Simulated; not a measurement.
# The crystal structure of CrSBr

CrSBr (space group Pmmn, No. 59); a = 3.484 Å, b = 4.692 Å and c = 8.334 Å. The picture shows the structure after relaxing cell and atoms with PBEsol.

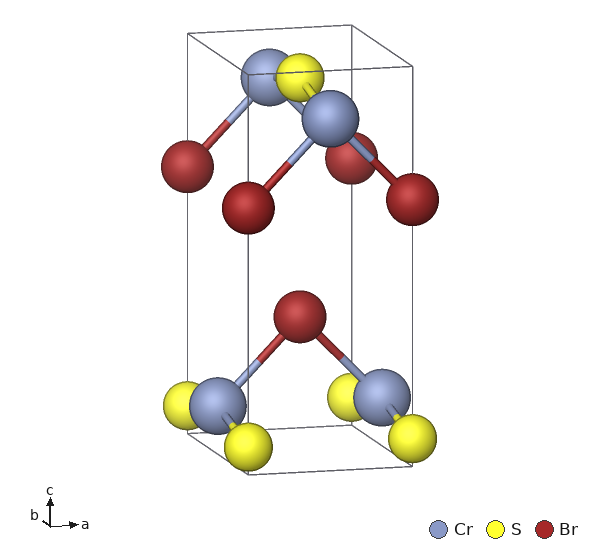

The picture shows more atoms than one cell owns: a corner is shared by eight cells, an edge by four and a face by two. That gives:

| element | place | drawn | share of each | atoms |
| --- | --- | --- | --- | --- |
| Cr | on a face | 4 | 1/2 | 2 |
| S | on an edge | 4 | 1/4 | 1 |
| S | inside | 1 | 1 | 1 |
| Br | on an edge | 4 | 1/4 | 1 |
| Br | inside | 1 | 1 | 1 |

So the cell holds 2 Cr, 2 S and 2 Br, which is two formula units of CrSBr.

Its volume is 136.22 Å³ and the atoms in it weigh 327.92 u, so the density is 327.92 × 1.6605 / 136.22 = 4.00 g/cm³.

The run (cell relaxation, PBEsol, spin-polarised, CrSBr, 6 atoms, k-mesh 8×6×4, cutoff 1278.9 eV) took 4.2 min on 8 threads of Arm Neoverse V2, shared host.
